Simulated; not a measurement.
Molecular dynamics of C$_{2}$H$_{6}$SSi (part 1 of 2)

The run: molecular dynamics of C$_{2}$H$_{6}$SSi. Method and program: RKS r2SCAN-d4/def2-SVP.

The geometry comes from this level: PBE0-D4/def2-TZVP. Figures and captions count atoms from 1; the log counts them from 0 in places.

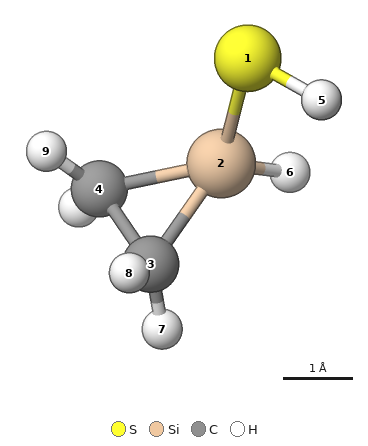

Fig. 1: The input geometry (ball-and-stick view, seen at a tilt; atoms are numbered from 1 in the order of the input).

### Input
```yaml
crystal:
  periodic: [false, false, false]
  atoms:
    - {symbol: S, position_ang: [-1.034858, 1.470506, -1.697630]}
    - {symbol: Si, position_ang: [-0.617348, 0.514951, 0.149194]}
    - {symbol: C, position_ang: [0.277741, -1.094896, 0.184279]}
    - {symbol: C, position_ang: [1.150818, 0.144620, 0.498754]}
    - {symbol: H, position_ang: [-2.182423, 0.807455, -1.923986]}
    - {symbol: H, position_ang: [-1.523715, 0.860077, 1.264050]}
    - {symbol: H, position_ang: [0.101700, -1.779996, 1.007856]}
    - {symbol: H, position_ang: [0.489660, -1.601801, -0.751131]}
    - {symbol: H, position_ang: [1.900135, 0.398896, -0.243524]}
    - {symbol: H, position_ang: [1.521290, 0.229088, 1.515136]}
basis:
  gaussian: {orbitals: def2-SVP}
hamiltonian: {xc: {name: r2SCAN}, dispersion: d4}
md: {timestep: 0.5 fs, n_steps: 30, ensemble: nvt_nose_hoover, temperature: 1000, initial_velocities: maxwell_boltzmann, seed: 780}
```

Machine: 2 threads of Intel Xeon @ 2.60GHz, 23 GiB of memory available, shared host.

Launch command:
```bash
dft run in.yaml --threads 2 --pin off --events-out ev --progress --plain --max-ram 4352MiB
```

### Log
```
Functional definition: r2SCAN
  name "r2SCAN"
  cite "Furness, Kaplan, Ning, Perdew & Sun, J. Phys. Chem. Lett. 11, 8208 (2020) doi:10.1021/acs.jpclett.0c02405"
  cite "Furness, Kaplan, Ning, Perdew & Sun, J. Phys. Chem. Lett. 11, 9248 (2020) doi:10.1021/acs.jpclett.0c03077"
  parent r2scan
  parameter k0 = 0.174
  parameter k1 = 0.065
  parameter a1 = 4.9479
  exchange = r2scan_x(k0 = k0, k1 = k1, a1 = a1)
  correlation = r2scan_c
1065 factors; their error is unknown
mean field evaluation 1: about -20865.3694 eV, gradient 5.8e1 eV
mean field evaluation 2: about -20841.7796 eV, gradient 1.0e2 eV
mean field evaluation 4: about -20874.3582 eV, gradient 4.4e0 eV
mean field evaluation 8: about -20874.4164 eV, gradient 8.0e-2 eV
mean field evaluation 16: about -20874.3424 eV, gradient 2.2e-4 eV
mean field -20874.34244560 eV, -767.1179357384 hartree, gradient 2.5e-5 eV, S^2 0.000000; 0 other end points of the search recorded, 0 dependent functions left out
the calculation of the forces begins
reference -20874.34245499 eV, -767.1179360833 hartree; 24, 24 occupied and 70, 70 virtual orbitals, 1065 factors
md step     0: t =     0.00 fs  T =  1000.0 K  F+E_penalty+E_count = -20874.39508770 eV  E_kin = 1.034080 eV  conserved = -20873.36100771 eV  (28 SCF iters)
these checks for a lower state are left out or cut short: starts, cluster_reference, orbital_swaps, neighbouring_geometries, increment
1065 factors; their error is unknown
mean field -20874.30266398 eV, -767.1164737907 hartree, gradient 1.7e-5 eV, S^2 0.000000; 0 other end points of the search recorded, 0 dependent functions left out
the calculation of the forces begins
reference -20874.30267338 eV, -767.1164741361 hartree; 24, 24 occupied and 70, 70 virtual orbitals, 1065 factors
md step     1: t =     0.50 fs  T =   962.5 K  F+E_penalty+E_count = -20874.35531983 eV  E_kin = 0.995251 eV  conserved = -20873.36006926 eV  (32 SCF iters, 3 dispersion substeps)
[... from here on the SCF iterations and repeated set-up lines of each step are left out, up to the last step ...]
md step     2: t =     1.00 fs  T =   882.3 K  F+E_penalty+E_count = -20874.27051905 eV  E_kin = 0.912342 eV  conserved = -20873.35817988 eV  (32 SCF iters, 3 dispersion substeps)
md step     3: t =     1.50 fs  T =   786.9 K  F+E_penalty+E_count = -20874.16974267 eV  E_kin = 0.813680 eV  conserved = -20873.35607216 eV  (32 SCF iters, 3 dispersion substeps)
md step     4: t =     2.00 fs  T =   706.3 K  F+E_penalty+E_count = -20874.08512899 eV  E_kin = 0.730422 eV  conserved = -20873.35473136 eV  (31 SCF iters, 3 dispersion substeps)
md step     5: t =     2.50 fs  T =   659.9 K  F+E_penalty+E_count = -20874.03712652 eV  E_kin = 0.682407 eV  conserved = -20873.35476706 eV  (31 SCF iters, 3 dispersion substeps)
md step     6: t =     3.00 fs  T =   647.6 K  F+E_penalty+E_count = -20874.02550824 eV  E_kin = 0.669669 eV  conserved = -20873.35592025 eV  (31 SCF iters, 3 dispersion substeps)
md step     7: t =     3.50 fs  T =   653.5 K  F+E_penalty+E_count = -20874.03299700 eV  E_kin = 0.675813 eV  conserved = -20873.35731124 eV  (32 SCF iters, 3 dispersion substeps)
md step     8: t =     4.00 fs  T =   657.6 K  F+E_penalty+E_count = -20874.03803987 eV  E_kin = 0.680059 eV  conserved = -20873.35816548 eV  (32 SCF iters, 3 dispersion substeps)
md step     9: t =     4.50 fs  T =   646.5 K  F+E_penalty+E_count = -20874.02652650 eV  E_kin = 0.668531 eV  conserved = -20873.35824929 eV  (32 SCF iters, 3 dispersion substeps)
md step    10: t =     5.00 fs  T =   617.4 K  F+E_penalty+E_count = -20873.99586284 eV  E_kin = 0.638414 eV  conserved = -20873.35778131 eV  (32 SCF iters, 3 dispersion substeps)
md step    11: t =     5.50 fs  T =   575.9 K  F+E_penalty+E_count = -20873.95220690 eV  E_kin = 0.595495 eV  conserved = -20873.35712947 eV  (33 SCF iters, 3 dispersion substeps)
md step    12: t =     6.00 fs  T =   530.9 K  F+E_penalty+E_count = -20873.90508526 eV  E_kin = 0.548996 eV  conserved = -20873.35659872 eV  (33 SCF iters, 3 dispersion substeps)
md step    13: t =     6.50 fs  T =   490.3 K  F+E_penalty+E_count = -20873.86271207 eV  E_kin = 0.506972 eV  conserved = -20873.35634726 eV  (33 SCF iters, 3 dispersion substeps)
md step    14: t =     7.00 fs  T =   458.1 K  F+E_penalty+E_count = -20873.82942445 eV  E_kin = 0.473744 eV  conserved = -20873.35638962 eV  (32 SCF iters, 3 dispersion substeps)
md step    15: t =     7.50 fs  T =   434.7 K  F+E_penalty+E_count = -20873.80533551 eV  E_kin = 0.449532 eV  conserved = -20873.35662239 eV  (32 SCF iters, 3 dispersion substeps)
md step    16: t =     8.00 fs  T =   417.7 K  F+E_penalty+E_count = -20873.78782725 eV  E_kin = 0.431895 eV  conserved = -20873.35686714 eV  (33 SCF iters, 3 dispersion substeps)
md step    17: t =     8.50 fs  T =   404.5 K  F+E_penalty+E_count = -20873.77414675 eV  E_kin = 0.418246 eV  conserved = -20873.35696111 eV  (31 SCF iters, 3 dispersion substeps)
md step    18: t =     9.00 fs  T =   394.6 K  F+E_penalty+E_count = -20873.76373344 eV  E_kin = 0.408057 eV  conserved = -20873.35687113 eV  (31 SCF iters, 3 dispersion substeps)
md step    19: t =     9.50 fs  T =   389.8 K  F+E_penalty+E_count = -20873.75853925 eV  E_kin = 0.403095 eV  conserved = -20873.35678214 eV  (32 SCF iters, 3 dispersion substeps)
md step    20: t =    10.00 fs  T =   391.5 K  F+E_penalty+E_count = -20873.76030620 eV  E_kin = 0.404821 eV  conserved = -20873.35697897 eV  (32 SCF iters, 3 dispersion substeps)
md step    21: t =    10.50 fs  T =   397.2 K  F+E_penalty+E_count = -20873.76663524 eV  E_kin = 0.410773 eV  conserved = -20873.35752559 eV  (32 SCF iters, 3 dispersion substeps)
md step    22: t =    11.00 fs  T =   400.5 K  F+E_penalty+E_count = -20873.77033968 eV  E_kin = 0.414135 eV  conserved = -20873.35805161 eV  (32 SCF iters, 3 dispersion substeps)
md step    23: t =    11.50 fs  T =   395.4 K  F+E_penalty+E_count = -20873.76482749 eV  E_kin = 0.408876 eV  conserved = -20873.35799476 eV  (33 SCF iters, 3 dispersion substeps)
md step    24: t =    12.00 fs  T =   383.8 K  F+E_penalty+E_count = -20873.75185639 eV  E_kin = 0.396911 eV  conserved = -20873.35719295 eV  (33 SCF iters, 3 dispersion substeps)
md step    25: t =    12.50 fs  T =   376.8 K  F+E_penalty+E_count = -20873.74337724 eV  E_kin = 0.389628 eV  conserved = -20873.35620805 eV  (32 SCF iters, 3 dispersion substeps)
md step    26: t =    13.00 fs  T =   386.8 K  F+E_penalty+E_count = -20873.75323153 eV  E_kin = 0.400017 eV  conserved = -20873.35589808 eV  (33 SCF iters, 3 dispersion substeps)
md step    27: t =    13.50 fs  T =   417.1 K  F+E_penalty+E_count = -20873.78495361 eV  E_kin = 0.431302 eV  conserved = -20873.35658463 eV  (33 SCF iters, 3 dispersion substeps)
md step    28: t =    14.00 fs  T =   457.1 K  F+E_penalty+E_count = -20873.82722777 eV  E_kin = 0.472679 eV  conserved = -20873.35776747 eV  (32 SCF iters, 3 dispersion substeps)
md step    29: t =    14.50 fs  T =   489.3 K  F+E_penalty+E_count = -20873.86110597 eV  E_kin = 0.506004 eV  conserved = -20873.35864255 eV  (33 SCF iters, 3 dispersion substeps)
these checks for a lower state are left out or cut short: starts, cluster_reference, orbital_swaps, neighbouring_geometries, increment
1065 factors; their error is unknown
mean field -20873.81906651 eV, -767.0987019116 hartree, gradient 1.8e-5 eV, S^2 0.000000; 0 other end points of the search recorded, 0 dependent functions left out
the calculation of the forces begins
reference -20873.81907608 eV, -767.0987022634 hartree; 24, 24 occupied and 70, 70 virtual orbitals, 1065 factors
1065 factors; their error is unknown
mean field evaluation 256: about -20873.8722 eV, gradient 2.4e0 eV
mean field -20873.81906651 eV, -767.0987019116 hartree, gradient 2.4e-5 eV, S^2 0.000000; 1 other end points of the search recorded, 0 dependent functions left out
the calculation of the forces begins
reference -20873.81907608 eV, -767.0987022634 hartree; 24, 24 occupied and 70, 70 virtual orbitals, 1065 factors
md step    30: t =    15.00 fs  T =   500.0 K  F+E_penalty+E_count = -20873.87187516 eV  E_kin = 0.517012 eV  conserved = -20873.35875253 eV  (31 SCF iters, 3 dispersion substeps)
```

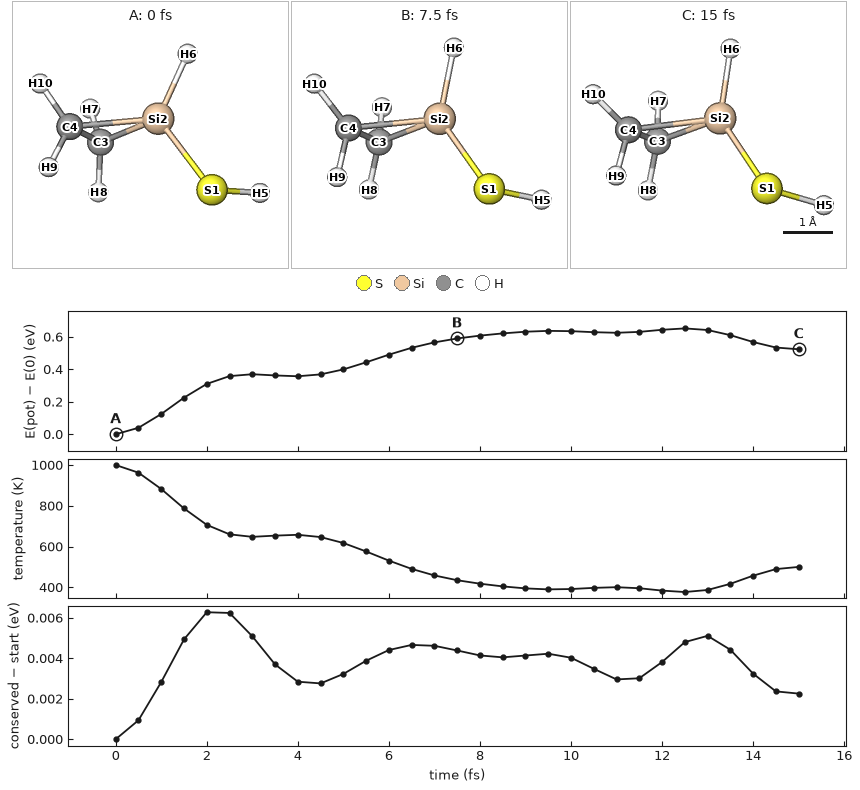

Fig. 2: Frames of the molecular dynamics (ball-and-stick, seen at a tilt) above the curves, on which the letters mark them. The trajectory kept here has 31 frames over 15 fs. The temperature starts at 1000 K, ranges from 377 to 1000 K and averages 415 K over the second half. The potential energy ends 0.523 eV above its first value. The conserved quantity stays within 0.0063 eV. After an unweighted best fit of the last frame on the first, the root-mean-square displacement is 0.22 Å.

```
Total energy: -20873.87188473 eV, -767.1006429452 hartree
Atom 0 at    -0.982378     1.462730    -1.656039 Å, force    -1.794128     0.306486    -1.796747 eV/Å
Atom 1 at    -0.704124     0.492621     0.136694 Å, force     1.542722    -0.732993     0.576231 eV/Å
Atom 2 at     0.302749    -1.076293     0.207586 Å, force     0.226227    -0.043974     0.211003 eV/Å
Atom 3 at     1.166320     0.172631     0.423887 Å, force    -0.861997     0.165211    -0.837278 eV/Å
Atom 4 at    -2.204496     0.907447    -2.215076 Å, force     1.580898     0.551466     0.982082 eV/Å
Atom 5 at    -1.265173     0.767038     1.460339 Å, force    -0.663668     0.246698     0.106737 eV/Å
Atom 6 at    -0.096924    -1.593116     1.094726 Å, force     0.602336    -0.367072    -0.081646 eV/Å
Atom 7 at     0.630050    -1.691371    -0.655404 Å, force    -0.570580     0.037433     0.440188 eV/Å
Atom 8 at     1.753461     0.387673    -0.467753 Å, force     0.120661     0.063402    -0.331413 eV/Å
Atom 9 at     1.755629     0.450088     1.291420 Å, force    -0.182471    -0.226656     0.730842 eV/Å
Dipole moment:    -0.198195    -0.172260    -0.001325 e Å
```

### Trajectory as extended XYZ (Å, eV, eV/Å), 31 frames, from step=0 to step=30
```
10
Properties=species:S:1:pos:R:3:forces:R:3 step=0 time_fs=0.0 energy=-20874.39509 temperature=1000.0
S    -1.0349    1.4705   -1.6976    0.1514   0.2243  -0.1902
Si   -0.6173    0.5150    0.1492   -0.2950   0.1803   0.0849
C     0.2777   -1.0949    0.1843    0.1167   0.1428   0.0485
C     1.1508    0.1446    0.4988   -0.1276  -0.1565  -0.0439
H    -2.1824    0.8075   -1.9240   -0.2000  -0.1098  -0.0612
H    -1.5237    0.8601    1.2640   -0.0592   0.0233   0.1101
H     0.1017   -1.7800    1.0079   -0.0737  -0.2639   0.2919
H     0.4897   -1.6018   -0.7511    0.0682  -0.1968  -0.3437
H     1.9001    0.3989   -0.2435    0.2765   0.1107  -0.2685
H     1.5213    0.2291    1.5151    0.1428   0.0456   0.3722
10
Properties=species:S:1:pos:R:3:forces:R:3 step=1 time_fs=0.5 energy=-20874.35532 temperature=962.5
S    -1.0322    1.4699   -1.6954   -0.4745  -0.0607  -0.3657
Si   -0.6208    0.5144    0.1480   -0.1728   0.1270   0.1075
C     0.2788   -1.0918    0.1854    0.1950   0.2563  -0.3900
C     1.1539    0.1455    0.4986   -0.8450  -0.3410  -0.6874
H    -2.2061    0.8017   -1.9423    0.4184   0.2255   0.0837
H    -1.5070    0.8553    1.2786   -0.0984   0.0322   0.1039
H     0.0827   -1.7741    0.9908   -0.1160  -0.5020   0.7044
H     0.5009   -1.6137   -0.7437    0.0299  -0.0746  -0.2693
H     1.8787    0.3906   -0.2545    0.5830   0.2219  -0.5294
H     1.5207    0.2404    1.4896    0.4805   0.1157   1.2423
10
Properties=species:S:1:pos:R:3:forces:R:3 step=2 time_fs=1.0 energy=-20874.27052 temperature=882.3
S    -1.0296    1.4693   -1.6931   -0.9972  -0.2796  -0.5314
Si   -0.6242    0.5139    0.1468   -0.0651   0.0806   0.1400
C     0.2799   -1.0886    0.1864    0.2818   0.3073  -0.7822
C     1.1568    0.1463    0.4984   -1.4947  -0.5224  -1.3439
H    -2.2289    0.7965   -1.9604    0.9328   0.4944   0.2188
H    -1.4905    0.8505    1.2935   -0.1295   0.0379   0.0877
H     0.0633   -1.7693    0.9754   -0.1603  -0.6955   1.0500
H     0.5123   -1.6258   -0.7369   -0.0148   0.0599  -0.1730
H     1.8588    0.3829   -0.2668    0.8290   0.3121  -0.7447
H     1.5212    0.2521    1.4670    0.8180   0.2053   2.0787
10
Properties=species:S:1:pos:R:3:forces:R:3 step=3 time_fs=1.5 energy=-20874.16974 temperature=786.9
S    -1.0271    1.4687   -1.6909   -1.4117  -0.4327  -0.6817
Si   -0.6277    0.5133    0.1456    0.0259   0.0425   0.1831
C     0.2811   -1.0854    0.1872    0.3559   0.2644  -1.0721
C     1.1594    0.1470    0.4979   -1.9892  -0.6709  -1.8962
H    -2.2493    0.7925   -1.9780    1.3382   0.6971   0.3386
H    -1.4743    0.8459    1.3085   -0.1526   0.0406   0.0605
H     0.0436   -1.7663    0.9626   -0.1893  -0.8068   1.2852
H     0.5236   -1.6378   -0.7306   -0.0630   0.1969  -0.0690
H     1.8407    0.3759   -0.2809    0.9881   0.3729  -0.8761
H     1.5237    0.2642    1.4493    1.0978   0.2961   2.7276
10
Properties=species:S:1:pos:R:3:forces:R:3 step=4 time_fs=2.0 energy=-20874.08513 temperature=706.3
S    -1.0247    1.4681   -1.6888   -1.7255  -0.5270  -0.8144
Si   -0.6312    0.5128    0.1444    0.0997   0.0129   0.2371
C     0.2824   -1.0822    0.1879    0.3950   0.1077  -1.2210
C     1.1615    0.1475    0.4970   -2.2512  -0.7527  -2.2186
H    -2.2666    0.7902   -1.9948    1.6420   0.8403   0.4406
H    -1.4585    0.8413    1.3237   -0.1684   0.0406   0.0226
H     0.0235   -1.7651    0.9528   -0.1851  -0.8092   1.3820
H     0.5347   -1.6493   -0.7244   -0.1119   0.3269   0.0303
H     1.8251    0.3698   -0.2971    1.0472   0.3998  -0.8955
H     1.5288    0.2770    1.4383    1.2581   0.3608   3.0369
10
Properties=species:S:1:pos:R:3:forces:R:3 step=5 time_fs=2.5 energy=-20874.03713 temperature=659.9
S    -1.0225    1.4674   -1.6867   -1.9506  -0.5714  -0.9297
Si   -0.6346    0.5123    0.1432    0.1579  -0.0094   0.3016
C     0.2837   -1.0789    0.1883    0.3829  -0.1621  -1.2173
C     1.1633    0.1479    0.4956   -2.2428  -0.7405  -2.2361
H    -2.2800    0.7899   -2.0105    1.8563   0.9328   0.5247
H    -1.4431    0.8369    1.3389   -0.1781   0.0384  -0.0253
H     0.0029   -1.7659    0.9464   -0.1347  -0.6961   1.3370
H     0.5456   -1.6600   -0.7181   -0.1586   0.4414   0.1149
H     1.8120    0.3647   -0.3154    1.0095   0.3943  -0.7929
H     1.5369    0.2907    1.4344    1.2582   0.3724   2.9232
10
Properties=species:S:1:pos:R:3:forces:R:3 step=6 time_fs=3.0 energy=-20874.02551 temperature=647.6
S    -1.0203    1.4667   -1.6847   -2.0987  -0.5739  -1.0282
Si   -0.6381    0.5118    0.1421    0.2037  -0.0260   0.3758
C     0.2851   -1.0756    0.1884    0.3140  -0.5210  -1.0766
C     1.1646    0.1482    0.4938   -1.9845  -0.6261  -1.9660
H    -2.2889    0.7918   -2.0250    1.9930   0.9828   0.5914
H    -1.4282    0.8325    1.3541   -0.1832   0.0348  -0.0818
H    -0.0181   -1.7684    0.9431   -0.0349  -0.4835   1.1716
H     0.5561   -1.6696   -0.7116   -0.2008   0.5338   0.1778
H     1.8012    0.3605   -0.3356    0.8927   0.3622  -0.5794
H     1.5481    0.3053    1.4376    1.0986   0.3169   2.4156
10
Properties=species:S:1:pos:R:3:forces:R:3 step=7 time_fs=3.5 energy=-20874.03300 temperature=653.5
S    -1.0184    1.4659   -1.6827   -2.1791  -0.5409  -1.1108
Si   -0.6415    0.5113    0.1410    0.2415  -0.0396   0.4585
C     0.2866   -1.0725    0.1883    0.1945  -0.9280  -0.8334
C     1.1655    0.1483    0.4916   -1.5472  -0.4252  -1.5072
H    -2.2930    0.7960   -2.0380    2.0616   0.9963   0.6413
H    -1.4136    0.8282    1.3691   -0.1853   0.0304  -0.1447
H    -0.0391   -1.7720    0.9426    0.1070  -0.2047   0.9246
H     0.5661   -1.6780   -0.7046   -0.2362   0.5995   0.2142
H     1.7927    0.3572   -0.3572    0.7238   0.3123  -0.2833
H     1.5618    0.3207    1.4465    0.8194   0.2000   1.6408
10
Properties=species:S:1:pos:R:3:forces:R:3 step=8 time_fs=4.0 energy=-20874.03804 temperature=657.6
S    -1.0166    1.4651   -1.6809   -2.1969  -0.4761  -1.1775
Si   -0.6449    0.5107    0.1400    0.2762  -0.0529   0.5481
C     0.2881   -1.0695    0.1881    0.0389  -1.3361  -0.5285
C     1.1660    0.1483    0.4891   -1.0240  -0.1697  -0.9864
H    -2.2922    0.8027   -2.0495    2.0675   0.9773   0.6743
H    -1.3995    0.8240    1.3837   -0.1860   0.0258  -0.2115
H    -0.0598   -1.7761    0.9444    0.2762   0.1006   0.6397
H     0.5756   -1.6849   -0.6971   -0.2633   0.6354   0.2216
H     1.7858    0.3546   -0.3795    0.5311   0.2538   0.0585
H     1.5776    0.3365    1.4594    0.4802   0.0420   0.7617
```

Timing: the run behind this (10 atoms in its input) took 81 s (wall time) on 2 threads of Intel Xeon at 2.6 GHz. The machine was shared with other jobs. The program was a development build.
